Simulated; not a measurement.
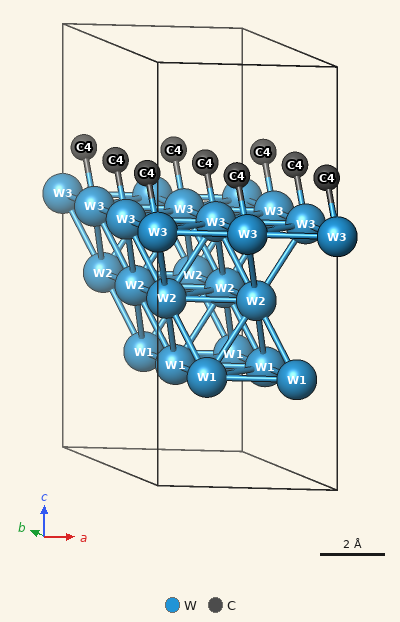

*The input geometry (ball-and-stick view of the 2 × 3 repeat of the cell, with the vacuum cut short, seen slightly off an axis; atoms are numbered from 1 in the order of the input). An atom can appear more than once, as a periodic image.*

# Geometry relaxation of W$_{3}$C (part 1 of 2)

System: W$_{3}$C (slab, 4 atoms in the cell).
Method: DFT PBE, scalar-relativistic, plane waves, PAW, PAW set soft_1, no spin polarisation.

The structure derives from an entry of the Crystallography Open Database. The input holds or restrains some coordinates. Forces given for the steps count only the free coordinates. Figures and captions count atoms from 1; the log counts them from 0 in places.

Output
```
Engine: dft, x86_64-unknown-linux-gnu
Pseudopotentials: kind: paw
Pseudopotential: W, paw, valence charge 14, recommended cutoff 420 eV (normal), [file]
Pseudopotential: C, paw, valence charge 4, recommended cutoff 420 eV (normal), [file]
Functional definition: PBE
  parameter kappa = 0.804
  parameter beta = 0.06672455060314922
  exchange = pbe_x(kappa = kappa, mu = beta*pi^2/3)
  correlation = pbe_c(beta = beta)
Crystal: 4 atoms, lattice volume = 142.545 Å³
Basis set: ecut = 420 eV, 2791 PW (Γ), exchange–correlation on 40×40×288 points (8 copies of the dense FFT grid, shifted against one another)
Bands: 28, of which v1, the nominal top of the filled ones, is band 23 counted from 1 (22 counted from 0)
Symmetry: 1 space group operations
Space group: P1 (ITA 1), of the structure as read, at distance tolerance 5.2e-5 Å
k-points: 41 of 81 (time reversal used)
Non-local potential: W, projectors of the file, l = 0: 3, l = 1: 2, l = 2: 2, l = 3: 1
Non-local potential: C, projectors of the file, l = 0: 2, l = 1: 2, l = 2: 1
PAW form: soft (Blöchl's): semilocal exchange-correlation on the pseudo side does not see the compensation charge
PAW one-centre angular grid: W, 590 points (default); XC on 64 Gauss nodes
PAW one-centre angular grid: C, 110 points (default); XC on 64 Gauss nodes
Initial density: superposition of atomic densities (neutral atoms: chi_scale 0, normalization atom)
Initial wavefunctions: pseudopotential atomic-orbital guess
Functional: x = pbe(κ = 0.804, μ = 0.2195149727645171), c = pbe(β = 0.06672455060314922)
SCF iter   1: F=—  HF=-31403.601788 eV  |F-HF|=—  |Δ(HF+E_count)|=         —  Δρ=4.96e-2  dr2=1.90e1  ethr=3.10e-3  p=-0.000 e·Å  D=-7.22e-7 V/Å  ΔV_dip=0.00 eV  dr2_dipole=9.81e0  V_vac-E_F(+/−)=7.41/7.41 eV  ⟨swp⟩=7.3  Hψ=5649  notcnv=0
efield: sawtooth ramp at fractional position 0.8372 (placed from the atoms, in the widest stretch of the axis that holds none; the zero of the levels goes with the place), width 0.0400; the density the first Hamiltonian is built on has a dipole p = -0.000 e·Å; the dipole correction subtracts the counter field D = -7.22e-7 V/Å, which shifts the + side's vacuum level by +0.00 eV against the − side's; the planar-averaged density in the ramp window peaks in size at 2.0e-6 e/Å³
preconditioner: auto → LDOS  [metal: Δε(μ)=0.002 eV  Ē_g=5.055 eV  σ=0.100 eV  W_gap=0.01  n_scr=14 (ndim 8)  ℏωp=14.6 eV  f_vac=0.504  D(μ)=5.74/eV (n_scr^D=46)  β→1.0]
SCF iter   2: F=—  HF=-31402.257579 eV  |F-HF|=—  |Δ(HF+E_count)|=    1.34e0  Δρ=2.38e-2  dr2=1.23e0  ethr=3.10e-3  p=-0.078 e·Å  D=-9.94e-2 V/Å  ΔV_dip=2.01 eV  dr2_dipole=2.24e-1  V_vac-E_F(+/−)=7.34/5.33 eV  ⟨swp⟩=3.6  Hψ=3158  notcnv=0  defer=7
SCF iter   3: F=—  HF=-31402.279095 eV  |F-HF|=—  |Δ(HF+E_count)|=   2.15e-2  Δρ=1.02e-2  dr2=5.78e-1  ethr=2.67e-3  p=-0.063 e·Å  D=-8.00e-2 V/Å  ΔV_dip=1.62 eV  dr2_dipole=8.46e-2  V_vac-E_F(+/−)=7.16/5.54 eV  ⟨swp⟩=2.7  Hψ=2156  notcnv=0  defer=8
SCF iter   4: F=—  HF=-31402.223128 eV  |F-HF|=—  |Δ(HF+E_count)|=   5.60e-2  Δρ=2.70e-3  dr2=1.83e-2  ethr=1.26e-3  p=-0.072 e·Å  D=-9.10e-2 V/Å  ΔV_dip=1.84 eV  dr2_dipole=2.86e-4  V_vac-E_F(+/−)=7.20/5.36 eV  ⟨swp⟩=2.1  Hψ=1780  notcnv=0  defer=13
SCF iter   5: F=—  HF=-31402.221471 eV  |F-HF|=—  |Δ(HF+E_count)|=   1.66e-3  Δρ=1.30e-3  dr2=5.53e-3  ethr=3.99e-5  p=-0.074 e·Å  D=-9.44e-2 V/Å  ΔV_dip=1.91 eV  dr2_dipole=3.88e-4  V_vac-E_F(+/−)=7.17/5.27 eV  ⟨swp⟩=3.1  Hψ=2386  notcnv=0  defer=13
SCF iter   6: F=—  HF=-31402.221834 eV  |F-HF|=—  |Δ(HF+E_count)|=   3.63e-4  Δρ=2.71e-4  dr2=5.75e-4  ethr=1.20e-5  p=-0.077 e·Å  D=-9.77e-2 V/Å  ΔV_dip=1.97 eV  dr2_dipole=1.34e-4  V_vac-E_F(+/−)=7.16/5.18 eV  ⟨swp⟩=2.3  Hψ=1652  notcnv=0  defer=13
SCF iter   7: F=—  HF=-31402.221802 eV  |F-HF|=—  |Δ(HF+E_count)|=   3.22e-5  Δρ=1.11e-4  dr2=6.22e-5  ethr=1.25e-6  p=-0.078 e·Å  D=-9.92e-2 V/Å  ΔV_dip=2.00 eV  dr2_dipole=3.60e-5  V_vac-E_F(+/−)=7.16/5.15 eV  ⟨swp⟩=2.2  Hψ=1582  notcnv=0  defer=13
SCF iter   8: F=—  HF=-31402.221812 eV  |F-HF|=—  |Δ(HF+E_count)|=   1.05e-5  Δρ=7.19e-5  dr2=5.20e-5  ethr=3.40e-8  p=-0.079 e·Å  D=-1.01e-1 V/Å  ΔV_dip=2.03 eV  dr2_dipole=1.68e-5  V_vac-E_F(+/−)=7.16/5.13 eV  ⟨swp⟩=11.2  Hψ=6268  notcnv=0
SCF iter   9: F=-31402.221796 eV  HF=-31402.221811 eV  |F-HF|=1.53e-5  |Δ(HF+E_count)|=   9.39e-7  Δρ=2.75e-5  dr2=1.15e-5  ethr=3.40e-8  p=-0.079 e·Å  D=-1.01e-1 V/Å  ΔV_dip=2.04 eV  dr2_dipole=4.74e-6  V_vac-E_F(+/−)=7.16/5.12 eV  ⟨swp⟩=4.3  Hψ=4351  notcnv=0
SCF 1 converged in 9 iterations: F = -31402.221796 eV  dr2 = 1.15e-5
  greatest PAW one-centre occupation: 0.999 electrons in one spin orbital (limit 2), on the W atom at site 1 (counted from 0), in its partial waves of l = 0
relax step   1: F+E_penalty+E_count = -31402.22179616 eV  Δ(F+E_penalty+E_count) = +0.000e0 eV  max|allowed force component| = 2.039e0 eV/Å  Δτ_max = 0.0000 Å  (9 SCF iters, dr2 threshold 1.56e-5 eV, accepted)
Initial density: handed on by an earlier stage of this run
Initial wavefunctions: those handed on with the density
iter 1 solved again at ethr=2.25e-3 eV; its pass at ethr=3.10e-3 eV (dr2=1.03e0 eV) is discarded
SCF iter   1: F=—  HF=-31402.426270 eV  |F-HF|=—  |Δ(HF+E_count)|=         —  Δρ=1.08e-2  dr2=1.05e0  ethr=2.25e-3  p=-0.079 e·Å  D=-1.01e-1 V/Å  ΔV_dip=2.04 eV  dr2_dipole=4.26e-1  V_vac-E_F(+/−)=7.20/5.17 eV  ⟨swp⟩=1.0  Hψ=4168  notcnv=0  defer=15
efield: sawtooth ramp at fractional position 0.8372 (handed on by an earlier solve), width 0.0400; the density the first Hamiltonian is built on has a dipole p = -0.079 e·Å; the dipole correction subtracts the counter field D = -1.01e-1 V/Å, which shifts the + side's vacuum level by +2.04 eV against the − side's; the planar-averaged density in the ramp window peaks in size at 4.9e-6 e/Å³
preconditioner: auto → LDOS  [metal: Δε(μ)=0.029 eV  Ē_g=4.873 eV  σ=0.100 eV  W_gap=0.16  n_scr=14 (ndim 8)  ℏωp=14.6 eV  f_vac=0.513  D(μ)=3.77/eV (n_scr^D=14)  β→1.0]
SCF iter   2: F=—  HF=-31402.412585 eV  |F-HF|=—  |Δ(HF+E_count)|=   1.37e-2  Δρ=7.03e-3  dr2=4.94e-1  ethr=2.25e-3  p=-0.077 e·Å  D=-9.79e-2 V/Å  ΔV_dip=1.98 eV  dr2_dipole=1.65e-1  V_vac-E_F(+/−)=7.12/5.14 eV  ⟨swp⟩=2.4  Hψ=1770  notcnv=0  defer=15
SCF iter   3: F=—  HF=-31402.392449 eV  |F-HF|=—  |Δ(HF+E_count)|=   2.01e-2  Δρ=2.58e-3  dr2=5.43e-2  ethr=1.07e-3  p=-0.075 e·Å  D=-9.54e-2 V/Å  ΔV_dip=1.93 eV  dr2_dipole=1.35e-2  V_vac-E_F(+/−)=7.09/5.16 eV  ⟨swp⟩=2.3  Hψ=1813  notcnv=0  defer=15
SCF iter   4: F=—  HF=-31402.388619 eV  |F-HF|=—  |Δ(HF+E_count)|=   3.83e-3  Δρ=4.85e-4  dr2=2.17e-3  ethr=1.18e-4  p=-0.074 e·Å  D=-9.44e-2 V/Å  ΔV_dip=1.91 eV  dr2_dipole=7.81e-4  V_vac-E_F(+/−)=7.06/5.16 eV  ⟨swp⟩=1.9  Hψ=1643  notcnv=0  defer=15
SCF iter   5: F=—  HF=-31402.388512 eV  |F-HF|=—  |Δ(HF+E_count)|=   1.07e-4  Δρ=1.80e-4  dr2=1.20e-4  ethr=4.73e-6  p=-0.074 e·Å  D=-9.34e-2 V/Å  ΔV_dip=1.89 eV  dr2_dipole=7.23e-6  V_vac-E_F(+/−)=7.05/5.16 eV  ⟨swp⟩=2.0  Hψ=1584  notcnv=0  defer=15
SCF iter   6: F=-31402.388508 eV  HF=-31402.388507 eV  |F-HF|=4.23e-7  |Δ(HF+E_count)|=   5.00e-6  Δρ=4.76e-5  dr2=3.70e-6  ethr=2.17e-7  p=-0.073 e·Å  D=-9.27e-2 V/Å  ΔV_dip=1.87 eV  dr2_dipole=1.76e-6  V_vac-E_F(+/−)=7.04/5.16 eV  ⟨swp⟩=8.3  Hψ=5983  notcnv=0
SCF 2 converged in 6 iterations: F = -31402.388508 eV  dr2 = 3.70e-6
relax step   2: F+E_penalty+E_count = -31402.38850759 eV  Δ(F+E_penalty+E_count) = -1.667e-1 eV  max|allowed force component| = 8.548e-1 eV/Å  Δτ_max = 0.1112 Å  (6 SCF iters, dr2 threshold 1.00e-4 eV, accepted)
iter 1 solved again at ethr=4.01e-4 eV; its pass at ethr=3.10e-3 eV (dr2=1.84e-1 eV) is discarded
SCF iter   1: F=—  HF=-31402.420453 eV  |F-HF|=—  |Δ(HF+E_count)|=         —  Δρ=4.50e-3  dr2=1.86e-1  ethr=4.01e-4  p=-0.073 e·Å  D=-9.27e-2 V/Å  ΔV_dip=1.87 eV  dr2_dipole=7.23e-2  V_vac-E_F(+/−)=7.06/5.18 eV  ⟨swp⟩=1.0  Hψ=3684  notcnv=0  defer=15
efield: sawtooth ramp at fractional position 0.8372 (handed on by an earlier solve), width 0.0400; the density the first Hamiltonian is built on has a dipole p = -0.073 e·Å; the dipole correction subtracts the counter field D = -9.27e-2 V/Å, which shifts the + side's vacuum level by +1.87 eV against the − side's; the planar-averaged density in the ramp window peaks in size at 4.3e-6 e/Å³
preconditioner: auto → LDOS  [metal: Δε(μ)=0.007 eV  Ē_g=4.915 eV  σ=0.100 eV  W_gap=0.04  n_scr=14 (ndim 8)  ℏωp=14.6 eV  f_vac=0.516  D(μ)=3.64/eV (n_scr^D=12)  β→1.0]
SCF iter   2: F=—  HF=-31402.417976 eV  |F-HF|=—  |Δ(HF+E_count)|=   2.48e-3  Δρ=3.30e-3  dr2=1.06e-1  ethr=4.01e-4  p=-0.071 e·Å  D=-9.00e-2 V/Å  ΔV_dip=1.82 eV  dr2_dipole=3.43e-2  V_vac-E_F(+/−)=6.99/5.17 eV  ⟨swp⟩=2.2  Hψ=1761  notcnv=0  defer=15
SCF iter   3: F=—  HF=-31402.413254 eV  |F-HF|=—  |Δ(HF+E_count)|=   4.72e-3  Δρ=1.09e-3  dr2=8.94e-3  ethr=2.31e-4  p=-0.070 e·Å  D=-8.92e-2 V/Å  ΔV_dip=1.80 eV  dr2_dipole=1.95e-3  V_vac-E_F(+/−)=6.98/5.18 eV  ⟨swp⟩=2.0  Hψ=1558  notcnv=0  defer=15
SCF iter   4: F=—  HF=-31402.412591 eV  |F-HF|=—  |Δ(HF+E_count)|=   6.63e-4  Δρ=2.06e-4  dr2=1.90e-4  ethr=1.94e-5  p=-0.070 e·Å  D=-8.87e-2 V/Å  ΔV_dip=1.79 eV  dr2_dipole=3.58e-5  V_vac-E_F(+/−)=6.97/5.18 eV  ⟨swp⟩=2.3  Hψ=1584  notcnv=0  defer=15
SCF iter   5: F=-31402.412551 eV  HF=-31402.412574 eV  |F-HF|=2.31e-5  |Δ(HF+E_count)|=   1.72e-5  Δρ=8.54e-5  dr2=2.89e-5  ethr=9.93e-8  p=-0.069 e·Å  D=-8.82e-2 V/Å  ΔV_dip=1.78 eV  dr2_dipole=2.62e-6  V_vac-E_F(+/−)=6.97/5.18 eV  ⟨swp⟩=8.3  Hψ=6293  notcnv=0
SCF 3 converged in 5 iterations: F = -31402.412551 eV  dr2 = 2.89e-5
relax step   3: F+E_penalty+E_count = -31402.41255058 eV  Δ(F+E_penalty+E_count) = -2.404e-2 eV  max|allowed force component| = 1.219e-1 eV/Å  Δτ_max = 0.0482 Å  (5 SCF iters, dr2 threshold 4.57e-5 eV, accepted)
SCF iter   1: F=—  HF=-31402.413170 eV  |F-HF|=—  |Δ(HF+E_count)|=         —  Δρ=7.00e-4  dr2=4.41e-3  ethr=8.79e-5  p=-0.069 e·Å  D=-8.82e-2 V/Å  ΔV_dip=1.78 eV  dr2_dipole=1.63e-3  V_vac-E_F(+/−)=6.97/5.19 eV  ⟨swp⟩=1.1  Hψ=1812  notcnv=0
efield: sawtooth ramp at fractional position 0.8372 (handed on by an earlier solve), width 0.0400; the density the first Hamiltonian is built on has a dipole p = -0.069 e·Å; the dipole correction subtracts the counter field D = -8.82e-2 V/Å, which shifts the + side's vacuum level by +1.78 eV against the − side's; the planar-averaged density in the ramp window peaks in size at 4.5e-6 e/Å³
preconditioner: auto → LDOS  [metal: Δε(μ)=0.033 eV  Ē_g=4.915 eV  σ=0.100 eV  W_gap=0.18  n_scr=14 (ndim 8)  ℏωp=14.6 eV  f_vac=0.516  D(μ)=3.63/eV (n_scr^D=12)  β→1.0]
SCF iter   2: F=—  HF=-31402.413104 eV  |F-HF|=—  |Δ(HF+E_count)|=   6.68e-5  Δρ=5.22e-4  dr2=2.28e-3  ethr=9.59e-6  p=-0.069 e·Å  D=-8.74e-2 V/Å  ΔV_dip=1.77 eV  dr2_dipole=6.76e-4  V_vac-E_F(+/−)=6.95/5.19 eV  ⟨swp⟩=2.1  Hψ=1755  notcnv=0
SCF iter   3: F=—  HF=-31402.412994 eV  |F-HF|=—  |Δ(HF+E_count)|=   1.09e-4  Δρ=1.60e-4  dr2=1.73e-4  ethr=4.96e-6  p=-0.069 e·Å  D=-8.74e-2 V/Å  ΔV_dip=1.76 eV  dr2_dipole=3.28e-5  V_vac-E_F(+/−)=6.95/5.19 eV  ⟨swp⟩=2.0  Hψ=1536  notcnv=0
SCF iter   4: F=—  HF=-31402.412978 eV  |F-HF|=—  |Δ(HF+E_count)|=   1.64e-5  Δρ=3.08e-5  dr2=3.60e-6  ethr=3.76e-7  p=-0.069 e·Å  D=-8.73e-2 V/Å  ΔV_dip=1.76 eV  dr2_dipole=2.28e-7  V_vac-E_F(+/−)=6.95/5.19 eV  ⟨swp⟩=2.2  Hψ=1590  notcnv=0
SCF iter   5: F=-31402.412978 eV  HF=-31402.412979 eV  |F-HF|=3.90e-7  |Δ(HF+E_count)|=   1.06e-6  Δρ=1.31e-5  dr2=6.71e-7  ethr=2.02e-9  p=-0.069 e·Å  D=-8.71e-2 V/Å  ΔV_dip=1.76 eV  dr2_dipole=3.84e-8  V_vac-E_F(+/−)=6.95/5.19 eV  ⟨swp⟩=9.1  Hψ=5770  notcnv=0
SCF 4 converged in 5 iterations: F = -31402.412978 eV  dr2 = 6.71e-7
relax step   4: F+E_penalty+E_count = -31402.41297841 eV  Δ(F+E_penalty+E_count) = -4.278e-4 eV  max|allowed force component| = 4.148e-3 eV/Å  Δτ_max = 0.0071 Å  (5 SCF iters, dr2 threshold 9.28e-7 eV, accepted)
iter 1 solved again at ethr=1.46e-9 eV; its pass at ethr=3.10e-3 eV (dr2=6.70e-7 eV) is discarded
SCF iter   1: F=—  HF=-31402.412978 eV  |F-HF|=—  |Δ(HF+E_count)|=         —  Δρ=1.31e-5  dr2=6.71e-7  ethr=1.46e-9  p=-0.069 e·Å  D=-8.71e-2 V/Å  ΔV_dip=1.76 eV  dr2_dipole=3.90e-8  V_vac-E_F(+/−)=6.95/5.19 eV  ⟨swp⟩=1.0  Hψ=3280  notcnv=0
efield: sawtooth ramp at fractional position 0.8372 (handed on by an earlier solve), width 0.0400; the density the first Hamiltonian is built on has a dipole p = -0.069 e·Å; the dipole correction subtracts the counter field D = -8.71e-2 V/Å, which shifts the + side's vacuum level by +1.76 eV against the − side's; the planar-averaged density in the ramp window peaks in size at 4.6e-6 e/Å³
preconditioner: auto → LDOS  [metal: Δε(μ)=0.032 eV  Ē_g=4.913 eV  σ=0.100 eV  W_gap=0.18  n_scr=14 (ndim 8)  ℏωp=14.6 eV  f_vac=0.516  D(μ)=3.63/eV (n_scr^D=12)  β→1.0]
SCF iter   2: F=—  HF=-31402.412979 eV  |F-HF|=—  |Δ(HF+E_count)|=   5.26e-7  Δρ=1.19e-5  dr2=8.59e-7  ethr=1.46e-9  p=-0.069 e·Å  D=-8.71e-2 V/Å  ΔV_dip=1.76 eV  dr2_dipole=1.47e-7  V_vac-E_F(+/−)=6.95/5.19 eV  ⟨swp⟩=2.0  Hψ=1590  notcnv=0
SCF iter   3: F=-31402.412979 eV  HF=-31402.412979 eV  |F-HF|=7.21e-8  |Δ(HF+E_count)|=   6.49e-8  Δρ=3.38e-6  dr2=8.04e-8  ethr=2.17e-10  p=-0.069 e·Å  D=-8.70e-2 V/Å  ΔV_dip=1.76 eV  dr2_dipole=1.22e-8  V_vac-E_F(+/−)=6.95/5.19 eV  ⟨swp⟩=4.9  Hψ=5503  notcnv=0
SCF 5 converged in 3 iterations: F = -31402.412979 eV  dr2 = 8.04e-8
relax step   5: F+E_penalty+E_count = -31402.41297887 eV  Δ(F+E_penalty+E_count) = -4.564e-7 eV  max|allowed force component| = 4.535e-3 eV/Å  Δτ_max = 0.0000 Å  (3 SCF iters, accepted)
```

The PBE relaxation behind this (4 atoms in its input) took 23 s of wall time on one thread of AMD EPYC 9R45 (Zen 5), with a peak memory of 0.47 GiB. Command: `dft run input.yaml --threads 1 --pin off --max-ram 3072MiB --backend cpu --events-out ev --progress --plain --runs-dir out`. The host was shared, and the program was a development build.
